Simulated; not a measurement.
# From HSE06 to G0W0: KLaMgWO6 (F-43m), part 2 of 2

Aim: the quasiparticle gap of KLaMgWO6 (F-43m), starting from HSE06.

HSE06, then G0W0 on it, plane waves, PAW. Known limits of the many-body steps: finite bands, screening cutoff and k mesh; no spin-orbit coupling in G0W0.

So far. Step 2 (The starting point: HSE06): Over mesh and listed points the gap is 3.989 eV, from k = Γ to k = (-0.500, -0.500, 0.000). The least direct gap found is 4.036 eV, at k = (-0.500, -0.500, 0.000).

In doubt: masses and optical values from hybrid runs of this build are listed as unsure (step 3), which bears on the screening that GW takes from such a start.

## (3) The quasiparticle correction

G0W0 replaces the xc potential by a self-energy built once from the orbitals of the start. Levels are corrected in the window of bands that the input names, at points of the mesh.

This step: G0W0 on HSE06, plane waves, PAW; PAW set soft_1.

Input file input.yaml:

```yaml
crystal:
  lattice:
    - [0.0, 3.99643456, 3.99643456]
    - [3.99643456, 0.0, 3.99643456]
    - [3.99643456, 3.99643456, 0.0]
  atoms:
    - { symbol: K, position: [0.75, 0.75, 0.75] }
    - { symbol: La, position: [0.25, 0.25, 0.25] }
    - { symbol: Mg, position: [0.0, 0.0, 0.0] }
    - { symbol: W, position: [0.5, 0.5, 0.5] }
    - { symbol: O, position: [0.74286857, 0.25713143, 0.25713143] }
    - { symbol: O, position: [0.25713143, 0.74286857, 0.74286857] }
    - { symbol: O, position: [0.74286857, 0.74286857, 0.25713143] }
    - { symbol: O, position: [0.25713143, 0.25713143, 0.74286857] }
    - { symbol: O, position: [0.25713143, 0.74286857, 0.25713143] }
    - { symbol: O, position: [0.74286857, 0.25713143, 0.74286857] }
kpoints:
  mp_grid: { grid: [4, 4, 4] }
hamiltonian:
  xc: hse06
  pseudopotentials: { kind: paw, paw: { folder: soft_1 } }
scf:
  occupations: { method: fixed }
gw:
  n_empty_bands: 700
  ecut_chi: 180.0
  qp_bands: [v3, c3]
  qp_kpoints: band_edges
  screening: { model: contour_deformation }
```

Launch:

```sh
$ dft run input.yaml --threads 2 --pin off --max-ram 92160MiB --backend cuda --events-out ev --progress --plain --runs-dir out --devices 1 --max-vram 13GiB
```

Numbers of over 12 decimals in the logs are rounded to 6 here.

The log of the run:

```text
GPUs: using 1 of 1 available (devices: 1).
[...]
GPU FFT provider: cuFFT
GPU libraries: cuBLAS 13.8.2, cuFFT 12.4.0, cuSOLVER 12.3.4
Crystal: 10 atoms, lattice volume = 127.658 Å³
Basis set: ecut = 420 eV, 2445 PW (Γ)
Bands: 50, of which v1, the nominal top of the filled ones, is band 40 counted from 1 (39 counted from 0)
Symmetry: 24 space group operations
[...]
k-points: 8 of 64 (time reversal used)
[...]
GPU buffer pool allocated for 64000 grid points (all kernels)
[...]
SCF iter   1: F=—  HF=-23517.588402 eV  |F-HF|=—  |Δ(HF+E_count)|=         —  Δρ=8.26e-2  dr2=1.75e1  ethr=1.00e-1  ⟨swp⟩=3.0  Hψ=1124  notcnv=0
[...]
SCF iter   7: F=-23513.559273 eV  HF=-23513.559267 eV  |F-HF|=5.92e-6  |Δ(HF+E_count)|=   5.16e-4  Δρ=2.52e-4  dr2=6.55e-5  ethr=1.43e-6  ⟨swp⟩=3.8  Hψ=1119  notcnv=0
SCF 1 stopped early in 7 iterations: F = -23513.559273 eV  dr2 = 6.55e-5
[...]
GPU FFT provider: cuFFT
GPU libraries: cuBLAS 13.8.2, cuFFT 12.4.0, cuSOLVER 12.3.4
[...]
GPU buffer pool allocated for 64000 grid points (all kernels)
[...]
Frozen-core exchange: fock
SCF iter   1: F=—  HF=-23518.693590 eV  |F-HF|=—  |Δ(HF+E_count)|=         —  Δρ=1.40e-2  dr2=4.73e-1  ethr=8.19e-7  ⟨swp⟩=9.4  Hψ=2376  notcnv=0
[...]
SCF iter   7: F=-23518.596221 eV  HF=-23518.596242 eV  |F-HF|=2.10e-5  |Δ(HF+E_count)|=   4.41e-5  Δρ=9.35e-5  dr2=3.78e-5  ethr=2.32e-7  ⟨swp⟩=3.0  Hψ=908  notcnv=0
SCF 2 stopped early in 7 iterations: F = -23518.596221 eV  dr2 = 3.78e-5
[...]
hybrid outer 1: dexx = +4.533e-2 eV, tail = 1.80e-4 eV
GPU FFT provider: cuFFT
GPU libraries: cuBLAS 13.8.2, cuFFT 12.4.0, cuSOLVER 12.3.4
GPU buffer pool allocated for 64000 grid points (all kernels)
[...]
Frozen-core exchange: fock
SCF iter   1: F=—  HF=-23518.595012 eV  |F-HF|=—  |Δ(HF+E_count)|=         —  Δρ=1.98e-4  dr2=6.89e-5  ethr=1.12e-6  ⟨swp⟩=3.9  Hψ=950  notcnv=0
[...]
SCF iter   5: F=-23518.595001 eV  HF=-23518.595001 eV  |F-HF|=3.97e-9  |Δ(HF+E_count)|=   6.12e-8  Δρ=3.03e-6  dr2=2.16e-8  ethr=1.82e-10  ⟨swp⟩=3.8  Hψ=1035  notcnv=0
SCF 3 converged in 5 iterations: F = -23518.595001 eV  dr2 = 2.16e-8
[...]
NSCF: frozen V_eff on 8 k-points
Exchange-term sweep: 0 of 8 (spin, k) points
Exchange-term sweep: 1 of 8 (spin, k) points
Exchange-term sweep: 2 of 8 (spin, k) points
Exchange-term sweep: 3 of 8 (spin, k) points
Exchange-term sweep: 4 of 8 (spin, k) points
Exchange-term sweep: 5 of 8 (spin, k) points
Exchange-term sweep: 6 of 8 (spin, k) points
Exchange-term sweep: 7 of 8 (spin, k) points
Exchange-term sweep: 8 of 8 (spin, k) points
G₀W₀ screening: q 1/8
[... further progress lines ...]
[...]
Free energy (F): -23518.595001 eV
Frozen-core exchange: fock
[...]
Internal energy: -23518.595001 eV  (E = F + TS)
E sigma→0 (E₀):  -23518.595001 eV
Fermi energy:    8.061710 eV
[...]
--- Band table (eV; the first three rows and the last of 8) ---
  k-point 0: bands = [... 36 lower, 7.5411, 8.0617, 8.0617, 8.0617, 12.1659, 12.1659, 12.1659, 13.8119, ... 1 higher]
  k-point 1: bands = [... 36 lower, 7.4112, 7.7422, 7.7422, 7.8991, 12.4017, 12.4596, 12.4596, 14.1483, ... 1 higher]
  k-point 2: bands = [... 36 lower, 7.2017, 7.4403, 7.4403, 7.6773, 12.6169, 12.6477, 12.6477, 14.2067, ... 1 higher]
  k-point 7: bands = [... 36 lower, 6.8355, 6.8418, 7.4331, 7.6613, 12.6527, 12.6901, 13.3550, 14.1866, ... 1 higher]
  guard bands above this table: 5 of the run's 50 bands. The solve was not asked for them (output.publish_guard_bands: true or output.eigenvalues: true publishes all)
--- G₀W₀: contour deformation, 6 samples at zero and on the imaginary axis and 2 off it, 64 q-points, 700 empty bands' worth ---
  eigenvalues of the whole cell's RPA ε∞ on this k-mesh (on a slab, of 1 + 4πα/V) = 3.6803, 3.6803, 3.6803; static W/v taken at q = 0 is 0.271716
  bands read: the sum over 740 bands ends inside a degenerate multiplet in 2 slots, whose members it reads at an even weight; the widest, k=0: bands 739 to 741 (counted from 1) at 2/3 each
  gw.qp_kpoints: band_edges: 8 of 8 stored k-points solved, in 1 pass; an edge of the gap read off the rows below is read off those points alone
    ik  band        ε_KS         Σx   Σc(E_QP)       V_xc       Z   E_QP_lin       E_QP  E_QP is
     0    38      8.0617   -26.0093     4.0125   -21.9983  0.7659     8.0633     8.0633  root
     0    39      8.0617   -26.0093     4.0125   -21.9983  0.7659     8.0633     8.0633  root
     0    40      8.0617   -26.0093     4.0125   -21.9983  0.7659     8.0633     8.0633  root
     0    41     12.1659   -13.9439    -4.1231   -18.6355  0.8148    12.7371    12.7345  root
     0    42     12.1659   -13.9439    -4.1231   -18.6355  0.8148    12.7371    12.7345  root
     0    43     12.1659   -13.9439    -4.1231   -18.6355  0.8148    12.7371    12.7345  root
     1    38      7.7422   -25.7036     4.0394   -21.6352  0.7652     7.7131     7.7132  root
     1    39      7.7422   -25.7036     4.0394   -21.6352  0.7652     7.7131     7.7132  root
     1    40      7.8991   -25.8816     4.0617   -21.8088  0.7644     7.8878     7.8878  root
     1    41     12.4017   -14.6503    -4.2671   -19.5502  0.8101    13.0381    13.0346  root
     1    42     12.4596   -14.3500    -4.2339   -19.1964  0.8104    13.0753    13.0720  root
     1    43     12.4596   -14.3500    -4.2339   -19.1964  0.8104    13.0753    13.0720  root
     2    38      7.4403   -25.6864     4.0349   -21.5991  0.7659     7.3878     7.3879  root
     2    39      7.4403   -25.6864     4.0349   -21.5991  0.7659     7.3878     7.3879  root
     2    40      7.6773   -25.7712     4.1878   -21.5525  0.7613     7.6465     7.6465  root
     2    41     12.6169   -15.3199    -4.4192   -20.4375  0.8054    13.3200    13.3154  root
     2    42     12.6477   -14.3328    -4.3370   -19.2894  0.8086    13.2708    13.2673  root
     2    43     12.6477   -14.3328    -4.3370   -19.2894  0.8086    13.2708    13.2673  root
     3    38      7.5973   -25.7507     4.0666   -21.6445  0.7652     7.5576     7.5577  root
     3    39      7.5973   -25.7507     4.0666   -21.6445  0.7652     7.5576     7.5577  root
     3    40      8.0375   -25.9398     4.0096   -21.9239  0.7659     8.0313     8.0313  root
     3    41     12.0837   -13.8261    -4.3069   -18.7138  0.8160    12.6673    12.6645  root
     3    42     12.8169   -15.5532    -4.3202   -20.5841  0.8018    13.5324    13.5276  root
     3    43     12.8169   -15.5532    -4.3202   -20.5841  0.8018    13.5324    13.5276  root
     4    38      7.1472   -25.2105     4.1388   -21.0021  0.7608     7.0775     7.0776  root
     4    39      7.3405   -25.7545     4.0897   -21.6032  0.7655     7.2790     7.2791  root
     4    40      7.8175   -25.7193     4.0487   -21.6460  0.7645     7.7928     7.7929  root
     4    41     12.3539   -14.4210    -4.3922   -19.4429  0.8111    12.9872    12.9836  root
     4    42     13.0001   -15.8309    -4.4579   -21.0366  0.7988    13.7536    13.7479  root
     4    43     13.0354   -15.6930    -4.4535   -20.8889  0.7988    13.7834    13.7778  root
     5    38      7.3810   -25.3579     4.0133   -21.2927  0.7640     7.3290     7.3291  root
     5    39      7.4674   -25.4826     4.0649   -21.3648  0.7643     7.4144     7.4144  root
     5    40      7.6862   -25.6450     4.1196   -21.4933  0.7626     7.6541     7.6541  root
     5    41     12.6211   -14.3882    -4.3360   -19.2997  0.8090    13.1997    13.1967  root
     5    42     12.6789   -15.4394    -4.3964   -20.5924  0.8038    13.4409    13.4355  root
     5    43     12.8015   -15.3098    -4.3876   -20.4043  0.8026    13.5133    13.5084  root
     6    38      7.2181   -25.8683     4.0594   -21.7369  0.7672     7.1460     7.1461  root
     6    39      7.2181   -25.8683     4.0594   -21.7369  0.7672     7.1460     7.1461  root
     6    40      8.0149   -25.8784     4.0130   -21.8503  0.7659     7.9998     7.9998  root
     6    41     12.0512   -13.9806    -4.4565   -19.0423  0.8156    12.6596    12.6564  root
     6    42     13.3546   -16.7125    -4.5897   -22.1301  0.7907    14.1902    14.1826  root
     6    43     13.3546   -16.7125    -4.5897   -22.1301  0.7907    14.1902    14.1826  root
     7    38      6.8418   -25.0047     4.2771   -20.6463  0.7550     6.7604     6.7606  root
     7    39      7.4331   -25.3697     3.9992   -21.3161  0.7648     7.3786     7.3787  root
     7    40      7.6613   -25.5699     4.1009   -21.4320  0.7631     7.6242     7.6243  root
     7    41     12.6527   -14.6417    -4.3885   -19.5910  0.8075    13.2165    13.2136  root
     7    42     12.6901   -15.5804    -4.4620   -20.8575  0.8026    13.5117    13.5052  root
     7    43     13.3550   -16.7134    -4.5889   -22.1293  0.7907    14.1897    14.1821  root
```

Wall time 83 s (1 × NVIDIA H100 80GB HBM3 (shared by 6 runs) with 2 threads of AMD EPYC 7R13 (Zen 3), shared host); peak memory 2.5 GiB.

Numbers from this step:

* bands summed: 740
* RPA ε∞ on this mesh (eigenvalues): 3.680, 3.680, 3.680
* plane waves in the screening matrix: 725
* q-points in the mesh: 64
* G0W0 gap over the corrected points: 4.593 eV
* k of the valence top: 0, 0, 0
* k of the conduction bottom: 0, -0.5, -0.5
* starting gap on the mesh: 3.989 eV
* Z at the valence top: 0.7659
* Z at the conduction bottom: 0.8156
* least direct G0W0 gap over the corrected points: 4.633 eV

Over all 8 irreducible mesh points the G0W0 gap is 4.593 eV, from k = Γ to k = (0.000, -0.500, -0.500). The HSE06 gap of this run on the mesh is 3.989 eV. The two states that bound the G0W0 gap lie that far apart at the start, so the correction of the gap is 4.593 − 3.989 = +0.604 eV.

Labels follow the order of the start: v1 is the top filled band, c1 the lowest empty one; levels that stay degenerate share a row, the window can cut a multiplet, doubted levels are not marked in this list, bands outside the window were not corrected, and the list may be a part of the corrected levels. Levels before and after the correction, in eV, zero at the valence-band top of each column:

```
       conduction bottom  valence top
HSE06               3.99         0.00
 G0W0               4.59         0.00
```

|  | level | occupation | energy (eV) |
| --- | --- | --- | --- |
| HSE06 | Γ v3-v1 | 2 | 0.000 |
| HSE06 | Γ c1-c3 | 0 | 4.104 |
| HSE06 | (0 -0.5 -0.5) v3-v2 | 2 | -0.844 |
| HSE06 | (0 -0.5 -0.5) v1 | 2 | -0.047 |
| HSE06 | (0 -0.5 -0.5) c1 | 0 | 3.989 |
| HSE06 | (0 -0.5 -0.5) c2-c3 | 0 | 5.293 |
| G0W0 | Γ v3-v1 | 2 | 0.000 |
| G0W0 | Γ c1-c3 | 0 | 4.671 |
| G0W0 | (0 -0.5 -0.5) v3-v2 | 2 | -0.917 |
| G0W0 | (0 -0.5 -0.5) v1 | 2 | -0.063 |
| G0W0 | (0 -0.5 -0.5) c1 | 0 | 4.593 |
| G0W0 | (0 -0.5 -0.5) c2-c3 | 0 | 6.119 |

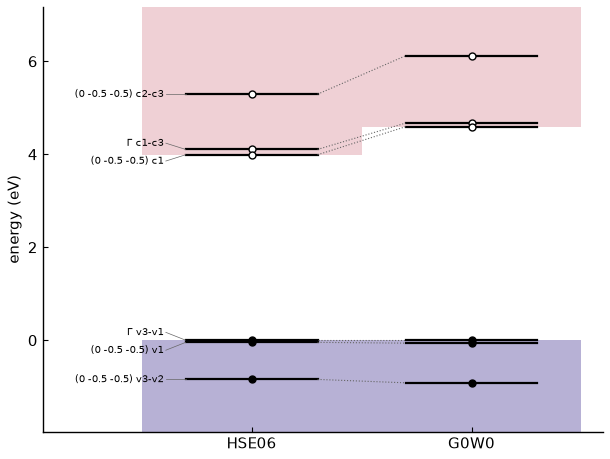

Levels before and after the correction. Shaded: valence and conduction bands. Filled marks are occupied levels, open marks empty ones.

The parts of the quasiparticle energy for the two states that bound the G0W0 gap, in eV on the run's own scale (QP = start + Σx + Σc − Vxc, with Σc at the quasiparticle energy):

```
             edge                        k  band   start       Σx      Σc      Vxc      Z      QP
      valence top                        Γ    38   8.062  −26.009   4.013  −21.998  0.766   8.063
conduction bottom  (0.000, -0.500, -0.500)    41  12.051  −13.981  −4.457  −19.042  0.816  12.656
```

For a hybrid start, Vxc holds its share of exact exchange.

## (4) The runs together

Each gap is the least one over the points named; times are wall times on shared hosts, not benchmarks. A G0W0 time includes the run's own self-consistent start. Runs with listed points see these and the mesh alone, so an edge that moves elsewhere is missed. Symmetry makes (-0.500, -0.500, 0.000) and (0.000, -0.500, -0.500) one point.

```csv
level,mesh,"files, cutoff","bands summed, screening",points,gap (eV),valence top,conduction bottom,least direct gap (eV),time
HSE06,4×4×4,"soft_1 PAW, 420 eV",-,mesh and listed points,3.989,Γ,"(-0.500, -0.500, 0.000)",4.036,32 s
G0W0@HSE06,4×4×4,"soft_1 PAW, 420 eV","740, 180 eV",all 8 irreducible mesh points,4.593,Γ,"(0.000, -0.500, -0.500)",4.633,83 s
```

## (5) Outcome

| Quantity | Value |
| --- | --- |
| HSE06 gap over mesh and listed points | 3.989 eV, from k = Γ to k = (-0.500, -0.500, 0.000) |
| G0W0@HSE06 gap over all 8 irreducible mesh points | 4.593 eV, from k = Γ to k = (0.000, -0.500, -0.500) |
| GW settings | 4×4×4 mesh, 700 empty bands, screening to 180 eV, PAW set soft_1 files |
| known limits | finite bands, screening cutoff and k mesh; no spin-orbit coupling in G0W0 |

In words: Over all 8 irreducible mesh points the G0W0 gap is 4.593 eV, from k = Γ to k = (0.000, -0.500, -0.500). The HSE06 gap of this run on the mesh is 3.989 eV. The two states that bound the G0W0 gap lie that far apart at the start, so the correction of the gap is 4.593 − 3.989 = +0.604 eV. The valence state moves by 8.063 − 8.062 = +0.001 eV and the conduction state by 12.656 − 12.051 = +0.605 eV, on the run's own scale; how far single levels stand from their limit in bands is not shown. Both edges that HSE06 shows over mesh and listed points lie at k points where levels were corrected. Levels at other points were not corrected, so a lower G0W0 gap elsewhere in the zone is not ruled out. No second run with other bands and screening cutoff is shown, so the distance to the basis limit is not known. On another start, G0W0@PBE runs of this series (4×4×4 mesh, soft_1 PAW; not shown as steps) give 4.499 eV with 155 bands and 54 eV, 4.363 eV with 365 bands and 108 eV and 4.392 eV with 740 bands and 180 eV. G0W0 on other starts in this series, not shown as steps and not all at these settings: 4.392 eV on PBE (4×4×4, soft_1 PAW, 740 bands, 180 eV) and 4.426 eV on r2SCAN (4×4×4, soft_1 PAW, 740 bands, 180 eV). Two runs of this series at another level, not shown as steps, test spin-orbit coupling. PBE+SOC against PBE: 2.513 − 2.525 = −0.012 eV, with the same mesh, set of files (read in its fully relativistic form for the spin-orbit run) and cutoff, and both edges at the same k points. The spin-orbit run sees mesh and listed points alone, so its gap is an upper bound: the coupling can move an edge off these points, the more so as this crystal has no centre of inversion, and the change over the zone, its sign included where it is small, is not known. What spin-orbit coupling does to the G0W0 levels was not computed, so no sum with the G0W0 gap is formed. The G0W0 runs are scalar-relativistic. The cell holds La; where the f levels lie against the gap was not analysed here. No pair of G0W0 runs that differ in the mesh alone is shown (4×4×4 is a supercell whose nearest images lie 23 Å apart), so the error from the mesh is not known here. G0W0 is shown with one set of atomic data (soft_1 PAW), so the error from the files is not known here.

[Paths, hosts, dates, memory and timing lines, banners, echoed tables and standing remarks are left out of the program output.]

[Logs are printed without paths, hosts, clocks, repeated set-up lines and the standing remarks that a program may print on its own settings, such as how far it seeks lower states.]

[Runs of the session that timed out or met a known fault of the program may be left out.]

[Cells called generated may have been cut or substituted from an entry of the Crystallography Open Database or the Materials Project.]

[Hosts, paths, dates, database ids (printed as entryN), source tags and the programs' standing remarks are cut or masked in the printed files.]

[Where an RPA ε∞ is given, it is that of the G0W0 mesh and is not shown converged in it. Names of k-points follow the symmetry that the program found, which can be lower than the space group named. Band edges on a path are those of the sampled points; other points can move an edge, and change direct to indirect where valleys lie close.]

[Hybrid gaps are those of their k-mesh and are not shown converged in it.]
